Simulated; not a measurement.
# Preparing NaGaSi2O6 (C2/c) as a host crystal, part 2 of 4

Aim: the runs on the perfect crystal NaGaSi2O6 (C2/c) that a defect calculation needs first.

Plane-wave PAW DFT, PBEsol; relaxation of the host's cell and atoms; PAW set soft_1 (the session's first sound run).

So far: The structure; Host cell relaxation.

## Step 3: Dielectric tensors of the host

The response to a uniform electric field gives the electronic dielectric tensor.

This step: plane-wave PAW DFPT, PBEsol; dielectric tensors, Born charges and zone-centre modes of the host; PAW set soft_1.

eps/input.yaml

```yaml
crystal:
  lattice:
    - [4.7994392925, -4.358968134, 0.0080731487]
    - [4.7994392925, 4.358968134, 0.0080731487]
    - [-1.6181330362, 0.0, 5.0356413106]
  atoms:
    - { symbol: Na, position: [0.3001833713, 0.6998166287, 0.25] }
    - { symbol: Na, position: [0.6998166287, 0.3001833713, 0.75] }
    - { symbol: Ga, position: [0.9021128386, 0.0978871614, 0.25] }
    - { symbol: Ga, position: [0.0978871614, 0.9021128386, 0.75] }
    - { symbol: Si, position: [0.1991791802, 0.3822888168, 0.7304271986] }
    - { symbol: Si, position: [0.8008208198, 0.6177111832, 0.2695728014] }
    - { symbol: Si, position: [0.6177111832, 0.8008208198, 0.7695728014] }
    - { symbol: Si, position: [0.3822888168, 0.1991791802, 0.2304271986] }
    - { symbol: O, position: [0.6368127716, 0.6568295987, 0.9936656717] }
    - { symbol: O, position: [0.3431704013, 0.3631872284, 0.5063343283] }
    - { symbol: O, position: [0.3631872284, 0.3431704013, 0.0063343283] }
    - { symbol: O, position: [0.6568295987, 0.6368127716, 0.4936656717] }
    - { symbol: O, position: [0.3817026506, 0.9016666629, 0.6975623884] }
    - { symbol: O, position: [0.0983333371, 0.6182973494, 0.8024376116] }
    - { symbol: O, position: [0.6182973494, 0.0983333371, 0.3024376116] }
    - { symbol: O, position: [0.9016666629, 0.3817026506, 0.1975623884] }
    - { symbol: O, position: [0.9674506137, 0.8101023123, 0.3664139532] }
    - { symbol: O, position: [0.1898976877, 0.0325493863, 0.1335860468] }
    - { symbol: O, position: [0.0325493863, 0.1898976877, 0.6335860468] }
    - { symbol: O, position: [0.8101023123, 0.9674506137, 0.8664139532] }
basis:
  ecutwfc: 420
hamiltonian:
  xc: pbesol
  pseudopotentials: { kind: paw, paw: { folder: soft_1 }, xc_functional: pbe }
kpoints:
  mp_grid: { grid: [4, 4, 5] }
scf:
  occupations: { method: fixed }
  max_iter: 100
phonons:
  method: dfpt
  dielectric: true
  rigid_motions: translations
```

On the command line:

```console
$ dft run input.yaml --threads 4 --pin off --max-ram 15073MiB --backend cpu --events-out ev --progress --plain --runs-dir out
```

Numbers of over 12 decimals in the logs are rounded to 6 here.

Output:

```text
[...]
Crystal: 20 atoms, lattice volume = 210.811 Å³
Basis set: ecut = 420 eV, 4121 PW (Γ), exchange–correlation on 90×90×72 points (8 copies of the dense FFT grid, shifted against one another)
Bands: 86, of which v1, the nominal top of the filled ones, is band 66 counted from 1 (65 counted from 0)
Symmetry: 4 space group operations
k-points: 42 of 80 (irreducible under 1 space group operation, time reversal used)
[...]
SCF iter   1: F=—  HF=-19681.908068 eV  |F-HF|=—  |Δ(HF+E_count)|=         —  Δρ=1.17e-1  dr2=2.22e1  ethr=3.10e-3  ⟨swp⟩=5.0  Hψ=12994  notcnv=0  defer=756
[...]
SCF iter  14: F=-19674.045269 eV  HF=-19674.045269 eV  |F-HF|=0.00e0  |Δ(HF+E_count)|=  4.37e-11  Δρ=1.95e-7  dr2=6.54e-11  ethr=1.00e-12  ⟨swp⟩=16.8  Hψ=27968  notcnv=0
SCF 1 converged in 14 iterations: F = -19674.045269 eV  dr2 = 6.54e-11
[...]
NSCF: frozen V_eff on 7 k-points
DFPT response loops at Γ: preconditioner auto → Resta (q_TF=auto, 2.524 Å⁻¹)  ε∞=3.7 (no band partly filled); β = 1.00, the filter's whole step (`scf.mixing.beta` (0.50) is not read by the response loops at its default; [...]
SCF converged after 14 iterations
Free energy (F): -19674.045269 eV
[...]
Internal energy: -19674.045269 eV  (E = F + TS)
E sigma→0 (E₀):  -19674.045269 eV
Fermi energy:    5.601788 eV
[...]
--- Band table (eV; the first three rows and the last of 42) ---
[...]
[... further k-points left out ...]
--- Phonons (Γ-DFPT): 18 representative perturbations + reference, on 42 of 80 k-points (Σ response iterations 80) ---
  k mesh reduced under 1 symmetry operation, with k and −k counted as one. Each operation leaves every solved perturbation unchanged. A smaller set is not considered because the run solves the response to a homogeneous field
  ASR residual: 2.021e-4 → 0.000e0 eV/Å²; symmetrization residual: 5.798e-6 eV/Å²
  ASR residual per site (eV/Å²): 2.02e-4 2.02e-4 1.18e-4 1.18e-4 3.88e-5 3.88e-5 3.88e-5 3.88e-5 9.84e-5 9.84e-5 9.84e-5 9.84e-5 6.61e-5 6.61e-5 6.61e-5 6.61e-5 1.21e-4 1.21e-4 1.21e-4 1.21e-4
  Γ frequencies (cm⁻¹): 0.00 0.00 0.00 114.41 127.61 129.14 148.17 161.36 166.16 178.10 180.62 185.84 194.98 206.63 218.51 227.43 239.95 243.40 259.71 261.37 273.33 274.26 287.32 306.51 311.21 331.10 337.93 353.86 354.74 358.57 364.00 371.09 378.11 383.86 [...]
  ε∞ (high-frequency dielectric tensor):
        3.091113     0.000000     0.013463
        0.000000     3.091931     0.000000
        0.013463     0.000000     3.115552
  ε⁰ (static dielectric tensor: ions relaxed, cell fixed):
        8.286834     0.000000    -0.265306
        0.000000     7.971504     0.000000
       -0.265306     0.000000     8.093829
  ε⁰ − ε∞ (ionic part):
        5.195721     0.000000    -0.278769
        0.000000     4.879574     0.000000
       -0.278769     0.000000     4.978278
  softest optical mode at Γ: 114.41 cm⁻¹; the repairs (sum rule, projections) moved no ω² at Γ by more than (2.92 cm⁻¹)²
  Born effective charges Z* (e; rows j = field, columns β = displacement):
    site 0:
         1.12142    0.00000    0.00545
         0.00000    1.10560   -0.00000
         0.00737    0.00000    1.11959
    site 1:
         1.12142    0.00000    0.00545
         0.00000    1.10560   -0.00000
         0.00737    0.00000    1.11959
    site 2:
         3.43158    0.00000    0.02736
         0.00000    3.30621   -0.00000
         0.01782    0.00000    3.17347
    site 3:
         3.43158    0.00000    0.02736
         0.00000    3.30621   -0.00000
         0.01782    0.00000    3.17347
    site 4:
         3.14723    0.49985    0.00819
         0.20381    3.36046    0.10493
         0.01150   -0.02718    3.48918
    site 5:
         3.14723    0.49985    0.00819
         0.20381    3.36046    0.10493
         0.01150   -0.02718    3.48918
    site 6:
         3.14723   -0.49985    0.00819
        -0.20381    3.36046   -0.10493
         0.01150    0.02718    3.48918
    site 7:
         3.14723   -0.49985    0.00819
        -0.20381    3.36046   -0.10493
         0.01150    0.02718    3.48918
    site 8:
        -1.47919   -0.24775    0.29409
        -0.22234   -1.67814    0.69296
         0.26084    0.75824   -2.32372
    site 9:
        -1.47919    0.24775    0.29409
         0.22234   -1.67814   -0.69296
         0.26084   -0.75824   -2.32372
    site 10:
        -1.47919   -0.24775    0.29409
[...]
site 11:
[...]
site 12:
[...]
site 13:
[...]
site 14:
[...]
site 15:
[...]
site 16:
[...]
site 17:
[...]
site 18:
[...]
site 19:
[...]
Z* charge neutrality: 6.533e-5 e pre-enforcement
  k-mesh period / interband length: 26.4 Å / 1.28 Å = 20.63 at k = (0.0000, 0.0000, 0.0000), direct gap 4.502 eV — 14 or more, which is no proof of convergence
  optical modes at Γ without the LO–TO term, one row a degenerate level:
      ω (cm⁻¹)  modes    IR ((D/Å)²/amu)
[...]
optical modes at Γ + LO–TO along q̂ = [1.0000, 0.0000, 0.0000]:
      ω (cm⁻¹)  modes    IR ((D/Å)²/amu)
[...]
optical modes at Γ + LO–TO along q̂ = [0.0000, 1.0000, 0.0000]:
      ω (cm⁻¹)  modes    IR ((D/Å)²/amu)
[...]
optical modes at Γ + LO–TO along q̂ = [0.0000, 0.0000, 1.0000]:
      ω (cm⁻¹)  modes    IR ((D/Å)²/amu)
[...]
819.03      1             3.2131
        848.62      1             0.0000
        863.13      1            57.8268
        947.23      1             0.0000
        947.68      1             0.0000
        987.12      1             0.0000
        998.90      1            22.9849
       1001.85      1            30.4553
       1006.30      1             0.0000
       1022.77      1            37.3288
       1031.31      1             0.0000
       1075.51      1            80.9616
```

It took 15 min on 4 threads of Arm Neoverse V1, shared host; peak memory 3.3 GiB.

Reading the cycles: dr2 is the Hartree energy of the density residual (eV), the measure of convergence; HF is the Harris–Foulkes estimate of the energy, which meets the free energy F at convergence.

Electronic dielectric tensor:

```
3.09 0.00 0.01
0.00 3.09 0.00
0.01 0.00 3.12
```

Static dielectric tensor:

```
 8.29  0.00 -0.27
 0.00  7.97  0.00
-0.27  0.00  8.09
```

The principal values of the electronic dielectric tensor are 3.09, 3.09 and 3.12. The principal values of the static dielectric tensor are 7.91, 7.97 and 8.47.

## Step 4: Primitive cell on a dense mesh

A dense mesh gives the host's converged energy, against which the supercell's sampling is tested.

This step: plane-wave PAW DFT, PBEsol; single point of the host's primitive cell on a dense mesh; PAW set soft_1.

dense/input.yaml, as its differences from eps/input.yaml of step 3:

```diff
@@ -28,2 +28,3 @@
   ecutwfc: 420
+  xc_grid: 2
 hamiltonian:
@@ -32,9 +33,5 @@
 kpoints:
-  mp_grid: { grid: [4, 4, 5] }
+  mp_grid: { grid: [5, 5, 6] }
 scf:
-  occupations: { method: fixed }
-  max_iter: 100
-phonons:
-  method: dfpt
-  dielectric: true
-  rigid_motions: translations
+  occupations: { method: fermi_dirac, width: 0.01 }
+  max_iter: 80
```

Output:

```text
[...]
Crystal: 20 atoms, lattice volume = 210.811 Å³
Basis set: ecut = 420 eV, 4121 PW (Γ), exchange–correlation on 90×90×72 points (8 copies of the dense FFT grid, shifted against one another)
Bands: 86, of which v1, the nominal top of the filled ones, is band 66 counted from 1 (65 counted from 0)
Symmetry: 4 space group operations
[...]
k-points: 48 of 150
[...]
SCF iter   1: F=—  HF=-19681.907852 eV  |F-HF|=—  |Δ(HF+E_count)|=         —  Δρ=1.17e-1  dr2=2.23e1  ethr=3.10e-3  ⟨swp⟩=6.0  Hψ=17764  notcnv=0  defer=93
[...]
SCF iter  10: F=-19674.045203 eV  HF=-19674.045203 eV  |F-HF|=3.57e-8  |Δ(HF+E_count)|=   3.94e-8  Δρ=6.70e-6  dr2=6.89e-8  ethr=1.60e-10  ⟨swp⟩=2.0  Hψ=10321  notcnv=0
SCF 1 converged in 10 iterations: F = -19674.045203 eV  dr2 = 6.89e-8
[...]
SCF converged after 10 iterations
Free energy (F): -19674.045203 eV
[...]
Internal energy: -19674.045203 eV  (E = F + TS)
E sigma→0 (E₀):  -19674.045203 eV
Fermi energy:    7.802356 eV
[...]
```

Wall time 18 s (4 threads); peak memory 1.1 GiB.

## Step 5: Self-consistent run

This step: plane-wave PAW DFT, PBEsol; single point of the defect-free supercell, a test of its k-points; PAW set soft_1.

System of this step: NaGaSi2O6 (C2/c). It takes space group C2/c (No. 15, monoclinic). The conventional cell has a = 9.599 Å, b = 8.718 Å, c = 5.289 Å, α = 90.00°, β = 107.72°, γ = 90.00°. Nearest to Na lie 8 O at 2.38 to 2.78 Å. Nearest to Ga lie 6 O at 1.92 to 2.07 Å. Si has 4 O at 1.60 to 1.66 Å nearest. Nearest to O lie 2 Si at 1.64 to 1.66 Å and 2 Na at 2.43 to 2.78 Å. Nearest to O lie 1 Si at 1.60 Å and 1 Ga at 1.92 Å and 1 Na at 2.40 Å. Nearest to O lie 1 Si at 1.65 Å and 2 Ga at 1.99 to 2.07 Å and 1 Na at 2.38 Å. Farther neighbours and most contacts between anions are not listed.

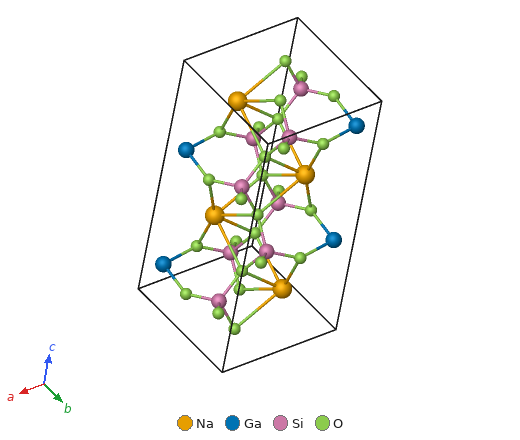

The cell of this step (sodium orange, gallium blue, silicon pink, oxygen green). Some periodic images of atoms are drawn too.

pristine.sampling/input.yaml

```yaml
crystal:
  lattice:
    - [4.7994392925, -4.358968134, 0.0080731487]
    - [4.7994392925, 4.358968134, 0.0080731487]
    - [-3.2362660724, 0.0, 10.0712826212]
  atoms:
    - { symbol: Na, position: [0.3001833713, 0.6998166287, 0.125] }
    - { symbol: Na, position: [0.6998166287, 0.3001833713, 0.375] }
    - { symbol: Ga, position: [0.9021128386, 0.0978871614, 0.125] }
    - { symbol: Ga, position: [0.0978871614, 0.9021128386, 0.375] }
    - { symbol: Si, position: [0.1991791802, 0.3822888168, 0.3652135993] }
    - { symbol: Si, position: [0.8008208198, 0.6177111832, 0.1347864007] }
    - { symbol: Si, position: [0.6177111832, 0.8008208198, 0.3847864007] }
    - { symbol: Si, position: [0.3822888168, 0.1991791802, 0.1152135993] }
    - { symbol: O, position: [0.6368127716, 0.6568295987, 0.4968328358] }
    - { symbol: O, position: [0.3431704013, 0.3631872284, 0.2531671642] }
    - { symbol: O, position: [0.3631872284, 0.3431704013, 0.0031671642] }
    - { symbol: O, position: [0.6568295987, 0.6368127716, 0.2468328358] }
    - { symbol: O, position: [0.3817026506, 0.9016666629, 0.3487811942] }
    - { symbol: O, position: [0.0983333371, 0.6182973494, 0.4012188058] }
    - { symbol: O, position: [0.6182973494, 0.0983333371, 0.1512188058] }
    - { symbol: O, position: [0.9016666629, 0.3817026506, 0.0987811942] }
    - { symbol: O, position: [0.9674506137, 0.8101023123, 0.1832069766] }
    - { symbol: O, position: [0.1898976877, 0.0325493863, 0.0667930234] }
    - { symbol: O, position: [0.0325493863, 0.1898976877, 0.3167930234] }
    - { symbol: O, position: [0.8101023123, 0.9674506137, 0.4332069766] }
    - { symbol: Na, position: [0.3001833713, 0.6998166287, 0.625] }
    - { symbol: Na, position: [0.6998166287, 0.3001833713, 0.875] }
    - { symbol: Ga, position: [0.9021128386, 0.0978871614, 0.625] }
    - { symbol: Ga, position: [0.0978871614, 0.9021128386, 0.875] }
    - { symbol: Si, position: [0.1991791802, 0.3822888168, 0.8652135993] }
    - { symbol: Si, position: [0.8008208198, 0.6177111832, 0.6347864007] }
    - { symbol: Si, position: [0.6177111832, 0.8008208198, 0.8847864007] }
    - { symbol: Si, position: [0.3822888168, 0.1991791802, 0.6152135993] }
    - { symbol: O, position: [0.6368127716, 0.6568295987, 0.9968328358] }
    - { symbol: O, position: [0.3431704013, 0.3631872284, 0.7531671642] }
    - { symbol: O, position: [0.3631872284, 0.3431704013, 0.5031671642] }
    - { symbol: O, position: [0.6568295987, 0.6368127716, 0.7468328358] }
    - { symbol: O, position: [0.3817026506, 0.9016666629, 0.8487811942] }
    - { symbol: O, position: [0.0983333371, 0.6182973494, 0.9012188058] }
    - { symbol: O, position: [0.6182973494, 0.0983333371, 0.6512188058] }
    - { symbol: O, position: [0.9016666629, 0.3817026506, 0.5987811942] }
    - { symbol: O, position: [0.9674506137, 0.8101023123, 0.6832069766] }
    - { symbol: O, position: [0.1898976877, 0.0325493863, 0.5667930234] }
    - { symbol: O, position: [0.0325493863, 0.1898976877, 0.8167930234] }
    - { symbol: O, position: [0.8101023123, 0.9674506137, 0.9332069766] }
basis:
  ecutwfc: 420
  xc_grid: 2
hamiltonian:
  xc: pbesol
  pseudopotentials: { kind: paw, paw: { folder: soft_1 }, xc_functional: pbe }
kpoints:
  mp_grid: { grid: [1, 1, 1] }
scf:
  occupations: { method: fermi_dirac, width: 0.01 }
  max_iter: 80
```

Output:

```text
[...]
Crystal: 40 atoms, lattice volume = 421.622 Å³
Basis set: ecut = 420 eV, 8229 PW (Γ), exchange–correlation on 90×90×144 points (8 copies of the dense FFT grid, shifted against one another)
Bands: 172, of which v1, the nominal top of the filled ones, is band 132 counted from 1 (131 counted from 0)
Symmetry: 8 space group operations
[...]
k-points: 1
[...]
SCF iter   1: F=—  HF=-39363.547409 eV  |F-HF|=—  |Δ(HF+E_count)|=         —  Δρ=1.18e-1  dr2=4.48e1  ethr=3.10e-3  ⟨swp⟩=6.0  Hψ=747  notcnv=0  defer=5
[...]
SCF iter  10: F=-39347.756531 eV  HF=-39347.756531 eV  |F-HF|=8.09e-8  |Δ(HF+E_count)|=   3.43e-7  Δρ=6.42e-6  dr2=1.18e-7  ethr=1.60e-10  ⟨swp⟩=3.0  Hψ=397  notcnv=0
SCF 1 converged in 10 iterations: F = -39347.756531 eV  dr2 = 1.18e-7
[...]
SCF converged after 10 iterations
Free energy (F): -39347.756531 eV
[...]
Internal energy: -39347.756531 eV  (E = F + TS)
E sigma→0 (E₀):  -39347.756531 eV
Fermi energy:    7.759561 eV
[...]
```

Elapsed: 2.1 s, on 4 threads; peak memory 0.55 GiB.

Numbers from this step:

| Property | Result |
| --- | --- |
| energy over dense mesh | 0.008347 eV/atom |

(Part 2 of 4 ends here.)

[Logs are printed without paths, hosts, clocks, repeated set-up lines and the standing remarks that a program may print on its own settings, such as how far it seeks lower states.]

[Hosts, paths, dates, database ids (printed as entryN), source tags and the programs' standing remarks are cut or masked in the printed files.]

[Runs of the host that timed out are not shown.]

[For some hosts the program warned that the k-mesh of the response run may be too coarse for force constants and the static dielectric constant; such warnings are not always shown.]
